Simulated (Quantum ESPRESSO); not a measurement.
# How volume moves the moments of CrAgSe2

How does volume change the magnetic state of CrAgSe2?

Calculated with Quantum ESPRESSO 7.5; PBE with U = 3.5 eV on Cr d (ortho-atomic projectors); plane waves with GBRV 1.5 PBE potentials, no spin-orbit coupling.

### Step 1. Set-up

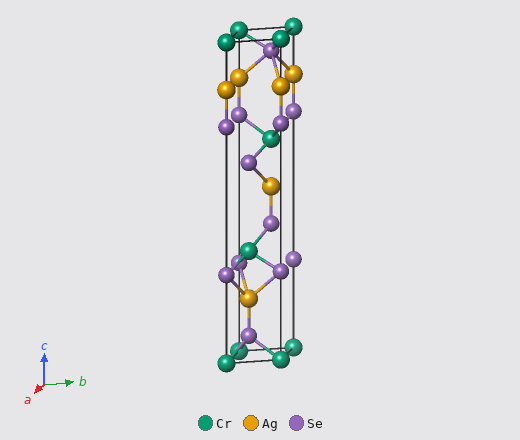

The cell as given, slightly off an axis (chromium teal, silver orange, selenium purple). This picture shows the conventional cell, with its axes. Bonds to atoms that aren't drawn are left out. Some periodic images of atoms are drawn too.

The cell comes from the Crystallography Open Database.

### Step 2. Volume 0.92, ferro +

All lengths scale alike; the factor is that of the volume. Atoms keep their fractional places. Seeded atoms are those given a starting moment.

pw.in reads:

```
&CONTROL
  calculation = 'scf'
  prefix = 'pwscf'
  outdir = './tmp'
  pseudo_dir = './pseudo'
  disk_io = 'nowf'
  tprnfor = .true.
  tstress = .true.
/
&SYSTEM
  ibrav = 0
  celldm(1) = 8
  nat = 4
  ntyp = 3
  ecutwfc = 40
  ecutrho = 280
  nbnd = 33
  occupations = 'smearing'
  smearing = 'fd'
  degauss = 0.00367493
  nspin = 2
  starting_magnetization(1) = 0.2143
  starting_magnetization(2) = 0
  starting_magnetization(3) = 0
/
&ELECTRONS
  conv_thr = 8d-09
  electron_maxstep = 150
  mixing_beta = 0.3
/
ATOMIC_SPECIES
Cr     51.9961 cr_pbe_v1.5.uspp.F.UPF
Ag    107.8682 ag_pbe_v1.4.uspp.F.UPF
Se     78.9710 se_pbe_v1.uspp.F.UPF
CELL_PARAMETERS alat
   0.4229528389022    0.2441919354000    1.6257991616753
  -0.4229528389022    0.2441919354000    1.6257991616753
   0.0000000000000   -0.4883838708001    1.6257991616753
ATOMIC_POSITIONS crystal
Cr      0.0000000000    0.0000000000    0.0000000000
Ag      0.1480000000    0.1480000000    0.1480000000
Se      0.2640000000    0.2640000000    0.2640000000
Se      0.7250000000    0.7250000000    0.7250000000
K_POINTS automatic
8 8 8 0 0 0
HUBBARD {ortho-atomic}
U Cr-3d 3.5000
```

Command:

```console
> OMP_NUM_THREADS=1 mpirun -n 4 pw.x -nk 4 -in pw.in > pw.out
```

Log:

```text
Program PWSCF v.7.5 starts

     Message from routine setup:
     using ibrav=0 with symmetry is DISCOURAGED, use correct ibrav instead

     K-points division:     npool     =       4
     Subspace diagonalization in iterative solution of the eigenvalue problem:

     bravais-lattice index     =            0
     lattice parameter (alat)  =       8.0000  a.u.
     unit-cell volume          =     515.8357 (a.u.)^3
     number of atoms/cell      =            4
     number of atomic types    =            3
     number of electrons       =        45.00
     number of Kohn-Sham states=           33
     kinetic-energy cutoff     =      40.0000  Ry
     charge density cutoff     =     280.0000  Ry
     scf convergence threshold =      8.0E-09
     mixing beta               =       0.3000
     number of iterations used =            8  plain     mixing
     Exchange-correlation= SLA  PW   PBE  PBE
                           (   1   4   3   4   0   0   0)
     Hubbard projectors: ortho-atomic
     Hubbard parameters of DFT+U (Dudarev formulation) in eV:
     U(Cr-3d) =  3.5000

     Internal variables: lda_plus_u =T, lda_plus_u_kind = 0

     Internal variables: orbital_resolved =F, hub_pot_fix =F, apply_U = F

     celldm(1)=   8.000000  celldm(2)=   0.000000  celldm(3)=   0.000000
     celldm(4)=   0.000000  celldm(5)=   0.000000  celldm(6)=   0.000000

     crystal axes: (cart. coord. in units of alat)
               a(1) = (   0.422953   0.244192   1.625799 )
               a(2) = (  -0.422953   0.244192   1.625799 )
               a(3) = (   0.000000  -0.488384   1.625799 )

     reciprocal axes: (cart. coord. in units 2 pi/alat)
               b(1) = (  1.182165  0.682523  0.205027 )
               b(2) = ( -1.182165  0.682523  0.205027 )
               b(3) = ( -0.000000 -1.365046  0.205027 )

     PseudoPot. # 1 for Cr read from file:
     cr_pbe_v1.5.uspp.F.UPF
     Pseudo is Ultrasoft + core correction, Zval = 14.0

     PseudoPot. # 2 for Ag read from file:
     ag_pbe_v1.4.uspp.F.UPF
     Pseudo is Ultrasoft + core correction, Zval = 19.0

     PseudoPot. # 3 for Se read from file:
     se_pbe_v1.uspp.F.UPF
     Pseudo is Ultrasoft + core correction, Zval =  6.0

     atomic species   valence    mass     pseudopotential
     Cr               14.00    51.99610     Cr( 1.00)
     Ag               19.00   107.86820     Ag( 1.00)
     Se                6.00    78.97100     Se( 1.00)

     Starting magnetic structure
     atomic species   magnetization
     Cr              0.214
     Ag              0.000
     Se              0.000

      6 Sym. Ops. (no inversion) found

   Cartesian axes

     site n.     atom                  positions (alat units)
         1        Cr     tau(   1) = (   0.0000000   0.0000000   0.0000000  )
         2        Ag     tau(   2) = (  -0.0000000  -0.0000000   0.7218548  )
         3        Se     tau(   3) = (  -0.0000000  -0.0000000   1.2876329  )
         4        Se     tau(   4) = (  -0.0000000  -0.0000000   3.5361132  )

     number of k points=    65  Fermi-Dirac smearing, width (Ry)=  0.0037
                       cart. coord. in units 2pi/alat
        k(    1) = (   0.0000000   0.0000000   0.0000000), wk =   0.0019531
        k(    2) = (  -0.0000000  -0.1706308   0.0256284), wk =   0.0117188
        k(    3) = (  -0.0000000  -0.3412616   0.0512568), wk =   0.0117188
        k(    4) = (  -0.0000000  -0.5118924   0.0768853), wk =   0.0117188
        k(    5) = (   0.0000000   0.6825232  -0.1025137), wk =   0.0058594
        [... 60 further k-points ...]

     Dense  grid:    40743 G-vectors     FFT dimensions: (  75,  75,  75)

     Smooth grid:    17699 G-vectors     FFT dimensions: (  60,  60,  60)

     Check: negative core charge=   -0.000002
     Generating pointlists ...
     new r_m :   0.2332 (alat units)  1.8652 (a.u.) for type    1
     new r_m :   0.2334 (alat units)  1.8671 (a.u.) for type    2
     new r_m :   0.2332 (alat units)  1.8652 (a.u.) for type    3

     Initial potential from superposition of free atoms

     starting charge      43.4998, renormalised to      45.0000

     negative rho (up, down):  8.335E-04 5.341E-04

     STARTING HUBBARD OCCUPATIONS:

     =================== HUBBARD OCCUPATIONS ===================
     ------------------------ ATOM    1 ------------------------
     Tr[ns(  1)] (up, down, total) =   3.40000  0.00000  3.40000
     Atomic magnetic moment for atom   1 =   3.40000
     [... lines left out ...]
     Number of occupied Hubbard levels =    3.4000

     Atomic wfc used for Hubbard projectors are orthogonalized

     Starting wfcs are   31 randomized atomic wfcs +    2 random wfcs

     Self-consistent Calculation

     iteration #  1     ecut=    40.00 Ry     beta= 0.30
     Davidson diagonalization with overlap
     ethr =  1.00E-02,  avg # of iterations =  5.0

     =================== HUBBARD OCCUPATIONS ===================
     ------------------------ ATOM    1 ------------------------
     Tr[ns(  1)] (up, down, total) =   4.82162  3.69140  8.51302
     Atomic magnetic moment for atom   1 =   1.13022
     [... lines left out ...]
     Number of occupied Hubbard levels =    8.5130

     negative rho (up, down):  8.626E-05 2.057E-04

     total energy              =    -537.04675004 Ry
     estimated scf accuracy    <      48.40281176 Ry

     total magnetization       =     1.07 Bohr mag/cell
     absolute magnetization    =     1.67 Bohr mag/cell

     iteration #  2     ecut=    40.00 Ry     beta= 0.30
     Davidson diagonalization with overlap
     ethr =  1.00E-02,  avg # of iterations =  3.8

     negative rho (up, down):  1.385E-04 5.201E-04

     total energy              =    -554.73135097 Ry
     estimated scf accuracy    <      86.04118413 Ry

     total magnetization       =     0.06 Bohr mag/cell
     absolute magnetization    =     0.13 Bohr mag/cell

     [... further iterations left out ...]

     iteration # 17     ecut=    40.00 Ry     beta= 0.30
     Davidson diagonalization with overlap
     ethr =  1.90E-10,  avg # of iterations =  2.5

     negative rho (up, down):  0.000E+00 4.217E-03

     total energy              =    -558.24414290 Ry
     estimated scf accuracy    <       0.00000002 Ry

     total magnetization       =     3.00 Bohr mag/cell
     absolute magnetization    =     3.76 Bohr mag/cell

     iteration # 18     ecut=    40.00 Ry     beta= 0.30
     Davidson diagonalization with overlap
     ethr =  5.52E-11,  avg # of iterations =  2.4

     negative rho (up, down):  0.000E+00 4.218E-03

     Magnetic moment per site  (integrated on atomic sphere of radius R)
     atom   1 (R=0.233)  charge= 11.9501  magn=  2.9532
     atom   2 (R=0.233)  charge= 16.5319  magn= -0.0171
     atom   3 (R=0.233)  charge=  3.4998  magn= -0.1396
     atom   4 (R=0.233)  charge=  3.5513  magn= -0.0885

     End of self-consistent calculation

     =================== HUBBARD OCCUPATIONS ===================
     ------------------------ ATOM    1 ------------------------
     Tr[ns(  1)] (up, down, total) =   3.93126  0.58006  4.51133
     Atomic magnetic moment for atom   1 =   3.35120
     [... lines left out ...]
     Number of occupied Hubbard levels =    4.5113

     Number of k-points >= 100: set verbosity='high' to print the bands.

     the Fermi energy is    11.1392 ev

!    total energy              =    -558.24414293 Ry
     estimated scf accuracy    <          7.4E-09 Ry
     smearing contrib. (-TS)   =      -0.00010541 Ry
     internal energy E=F+TS    =    -558.24403752 Ry

     The total energy is F=E-TS. E is the sum of the following terms:
     one-electron contribution =    -295.12802099 Ry
     hartree contribution      =     165.06373194 Ry
     xc contribution           =    -111.32038139 Ry
     ewald contribution        =    -316.99669476 Ry
     Hubbard energy            =       0.13732768 Ry

     total magnetization       =     3.00 Bohr mag/cell
     absolute magnetization    =     3.77 Bohr mag/cell

     convergence has been achieved in  18 iterations

     negative rho (up, down):  0.000E+00 4.218E-03

     Forces acting on atoms (cartesian axes, Ry/au):

     atom    1 type  1   force =    -0.00000000    0.00000000   -0.08773203
     atom    2 type  2   force =     0.00000000    0.00000000   -0.02380242
     atom    3 type  3   force =    -0.00000000    0.00000000    0.02820944
     atom    4 type  3   force =     0.00000000   -0.00000000    0.08332501

     Total force =     0.126500     Total SCF correction =     0.000188

     Computing stress (Cartesian axis) and pressure

     negative rho (up, down):  0.000E+00 4.218E-03
          total   stress  (Ry/bohr**3)                   (kbar)     P=      135.92
   0.00087920  -0.00000000   0.00000000          129.33       -0.00        0.00
   0.00000000   0.00087920   0.00000000            0.00      129.33        0.00
   0.00000000   0.00000000   0.00101346            0.00        0.00      149.09

=------------------------------------------------------------------------------=
   JOB DONE.
=------------------------------------------------------------------------------=
```

Elapsed: 2.4 min, on 4 MPI ranks of Intel Xeon 6975P-C (Granite Rapids), shared host; peak memory 0.72 GiB.

Spin moment in the atom's sphere by atom:

| atom | spin moment in the atom's sphere (μB) |
| --- | --- |
| Cr1 | 2.95 |
| Ag2 | -0.02 |
| Se3 | -0.14 |
| Se4 | -0.09 |

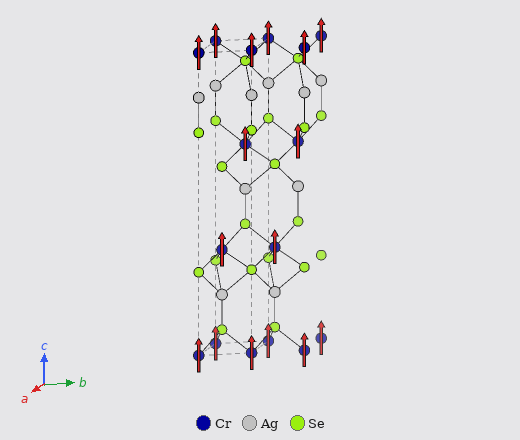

Spin moment in the atom's sphere as arrows, the longest 2.95 μB. Up and down stand for the sign. Arrows give size and sign along the axis of quantisation, drawn up and down the page. Bonds to atoms that aren't drawn are left out. 1×2×1 conventional cells are drawn. Some periodic images of atoms are drawn too.

Read from the output:

| Item | Value |
| --- | --- |
| smearing term TS | 0.001434 eV |
| pressure | 13.59 GPa |
| magnetization | 3.001 μB |
| absolute magnetization | 3.765 μB |
| final state | ferromagnetic |

### Step 3. Volume 0.92, antiferro q=(0,0,1/2) +-

The wavevector q is in fractions of the reciprocal vectors of the crystal's primitive cell, as the cells of these inputs are built from it; moments change sign between cells as cos(2π q·R).

pw.in reads:

```
&CONTROL
  calculation = 'scf'
  prefix = 'pwscf'
  outdir = './tmp'
  pseudo_dir = './pseudo'
  disk_io = 'nowf'
  tprnfor = .true.
  tstress = .true.
/
&SYSTEM
  ibrav = 0
  celldm(1) = 8
  nat = 8
  ntyp = 4
  ecutwfc = 40
  ecutrho = 280
  nbnd = 58
  occupations = 'smearing'
  smearing = 'fd'
  degauss = 0.00367493
  nspin = 2
  starting_magnetization(1) = 0.2143
  starting_magnetization(2) = -0.2143
  starting_magnetization(3) = 0
  starting_magnetization(4) = 0
/
&ELECTRONS
  conv_thr = 1.6d-08
  electron_maxstep = 150
  mixing_beta = 0.3
/
ATOMIC_SPECIES
Cr1    51.9961 cr_pbe_v1.5.uspp.F.UPF
Cr2    51.9961 cr_pbe_v1.5.uspp.F.UPF
Ag    107.8682 ag_pbe_v1.4.uspp.F.UPF
Se     78.9710 se_pbe_v1.uspp.F.UPF
CELL_PARAMETERS alat
   0.4229528389022    0.2441919354000    1.6257991616753
  -0.4229528389022    0.2441919354000    1.6257991616753
   0.0000000000000   -0.9767677415978    3.2515983233505
ATOMIC_POSITIONS crystal
Cr1     0.0000000000    0.0000000000    0.0000000000
Cr2     0.0000000000    0.0000000000    0.5000000000
Ag      0.1480000000    0.1480000000    0.0740000000
Ag      0.1480000000    0.1480000000    0.5740000000
Se      0.2640000000    0.2640000000    0.1320000000
Se      0.2640000000    0.2640000000    0.6320000000
Se      0.7250000000    0.7250000000    0.3625000000
Se      0.7250000000    0.7250000000    0.8625000000
K_POINTS automatic
8 8 4 0 0 0
HUBBARD {ortho-atomic}
U Cr1-3d 3.5000
U Cr2-3d 3.5000
```

Log:

```text
     [... lines left out ...]
Program PWSCF v.7.5 starts
     [... lines left out ...]
     number of atoms/cell      =            8
     [... lines left out ...]
     number of electrons       =        90.00
     number of Kohn-Sham states=           58
     kinetic-energy cutoff     =      40.0000  Ry
     charge density cutoff     =     280.0000  Ry
     scf convergence threshold =      1.6E-08
     [... lines left out ...]
      2 Sym. Ops. (no inversion) found
     [... lines left out ...]
     number of k points=    78  Fermi-Dirac smearing, width (Ry)=  0.0037
     [... lines left out ...]
     iteration # 20     ecut=    40.00 Ry     beta= 0.30
     [... lines left out ...]
     Magnetic moment per site  (integrated on atomic sphere of radius R)
     atom   1 (R=0.233)  charge= 11.9459  magn=  2.8875
     atom   2 (R=0.233)  charge= 11.9458  magn= -2.8875
     atom   3 (R=0.233)  charge= 16.5320  magn=  0.0013
     atom   4 (R=0.233)  charge= 16.5320  magn= -0.0013
     atom   5 (R=0.233)  charge=  3.4998  magn= -0.0415
     atom   6 (R=0.233)  charge=  3.4998  magn=  0.0415
     atom   7 (R=0.233)  charge=  3.5535  magn=  0.0270
     atom   8 (R=0.233)  charge=  3.5535  magn= -0.0270
     [... lines left out ...]
     Tr[ns(  1)] (up, down, total) =   3.90049  0.60803  4.50852
     [... lines left out ...]
     Tr[ns(  2)] (up, down, total) =   0.60801  3.90047  4.50848
     [... lines left out ...]
     the Fermi energy is    11.2061 ev
!    total energy              =   -1116.48053756 Ry
     estimated scf accuracy    <       0.00000001 Ry
     smearing contrib. (-TS)   =      -0.00005570 Ry
     [... lines left out ...]
     total magnetization       =     0.00 Bohr mag/cell
     absolute magnetization    =     7.19 Bohr mag/cell
     convergence has been achieved in  20 iterations
     [... lines left out ...]
     Total force =     0.181821     Total SCF correction =     0.000085
     [... lines left out ...]
          total   stress  (Ry/bohr**3)                   (kbar)     P=      135.06
     [... lines left out ...]
```

It took 15 min on 4 MPI ranks; peak memory 2.1 GiB.

Spin moment in the atom's sphere by atom:

| atom | spin moment in the atom's sphere (μB) |
| --- | --- |
| Cr1 | 2.89 |
| Cr2 | -2.89 |
| Ag3 | 0.00 |
| Ag4 | 0.00 |
| Se5 | -0.04 |
| Se6 | 0.04 |
| Se7 | 0.03 |
| Se8 | -0.03 |

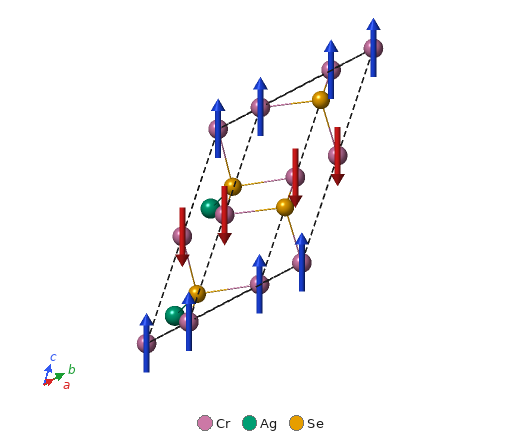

Spin moment in the atom's sphere as arrows, the longest 2.89 μB. Up and down stand for the sign. Arrows give size and sign along the axis of quantisation, drawn up and down the page. The two directions have two colours. Bonds to atoms that aren't drawn are left out. Some periodic images of atoms are drawn too.

Read from the output:

```
smearing term TS       : 7.58e-4 eV
pressure               : 13.51 GPa
magnetization          : 0 μB
absolute magnetization : 7.185 μB
final state            : antiferromagnetic
```

### Step 4. Volume 0.92, no spin polarisation

pw.in reads:

```
&CONTROL
  calculation = 'scf'
  prefix = 'pwscf'
  outdir = './tmp'
  pseudo_dir = './pseudo'
  disk_io = 'nowf'
  tprnfor = .true.
  tstress = .true.
/
&SYSTEM
  ibrav = 0
  celldm(1) = 8
  nat = 4
  ntyp = 3
  ecutwfc = 40
  ecutrho = 280
  nbnd = 31
  occupations = 'smearing'
  smearing = 'fd'
  degauss = 0.00367493
/
&ELECTRONS
  conv_thr = 8d-09
  electron_maxstep = 150
  mixing_beta = 0.3
/
ATOMIC_SPECIES
Cr     51.9961 cr_pbe_v1.5.uspp.F.UPF
Ag    107.8682 ag_pbe_v1.4.uspp.F.UPF
Se     78.9710 se_pbe_v1.uspp.F.UPF
CELL_PARAMETERS alat
   0.4229528389022    0.2441919354000    1.6257991616753
  -0.4229528389022    0.2441919354000    1.6257991616753
   0.0000000000000   -0.4883838708001    1.6257991616753
ATOMIC_POSITIONS crystal
Cr      0.0000000000    0.0000000000    0.0000000000
Ag      0.1480000000    0.1480000000    0.1480000000
Se      0.2640000000    0.2640000000    0.2640000000
Se      0.7250000000    0.7250000000    0.7250000000
K_POINTS automatic
8 8 8 0 0 0
HUBBARD {ortho-atomic}
U Cr-3d 3.5000
```

Log:

```text
     [... lines left out ...]
Program PWSCF v.7.5 starts
     [... lines left out ...]
     number of atoms/cell      =            4
     [... lines left out ...]
     number of electrons       =        45.00
     number of Kohn-Sham states=           31
     kinetic-energy cutoff     =      40.0000  Ry
     charge density cutoff     =     280.0000  Ry
     scf convergence threshold =      8.0E-09
     [... lines left out ...]
      6 Sym. Ops. (no inversion) found
     [... lines left out ...]
     number of k points=    65  Fermi-Dirac smearing, width (Ry)=  0.0037
     [... lines left out ...]
     iteration # 22     ecut=    40.00 Ry     beta= 0.30
     [... lines left out ...]
     Tr[ns(  1)] =   4.71882
     [... lines left out ...]
     the Fermi energy is    10.9798 ev
!    total energy              =    -558.01253832 Ry
     estimated scf accuracy    <          4.1E-09 Ry
     smearing contrib. (-TS)   =      -0.00477590 Ry
     [... lines left out ...]
     convergence has been achieved in  22 iterations
     [... lines left out ...]
     Total force =     0.068287     Total SCF correction =     0.000064
     [... lines left out ...]
          total   stress  (Ry/bohr**3)                   (kbar)     P=       52.31
     [... lines left out ...]
```

Elapsed: 81 s, on 4 MPI ranks; peak memory 0.55 GiB.

This step gave:

| Item | Value |
| --- | --- |
| smearing term TS | 0.06498 eV |
| pressure | 5.231 GPa |
| final state | non-magnetic (no spin polarisation) |

(Continued in part 2 of 2.)

[Logs and program files are shortened in this print: banners, set-up blocks, solver, clock and traceback lines can be left out without a mark of their own.]

[Logs are printed without paths, hosts, clocks, repeated set-up lines and the standing remarks that a program may print on its own settings, such as how far it seeks lower states.]

[Hosts, paths, dates, database ids (printed as entryN), source tags and the programs' standing remarks are cut or masked in the printed files.]

[Where a cell is said to come from a database of computed structures, the database is the Materials Project.]
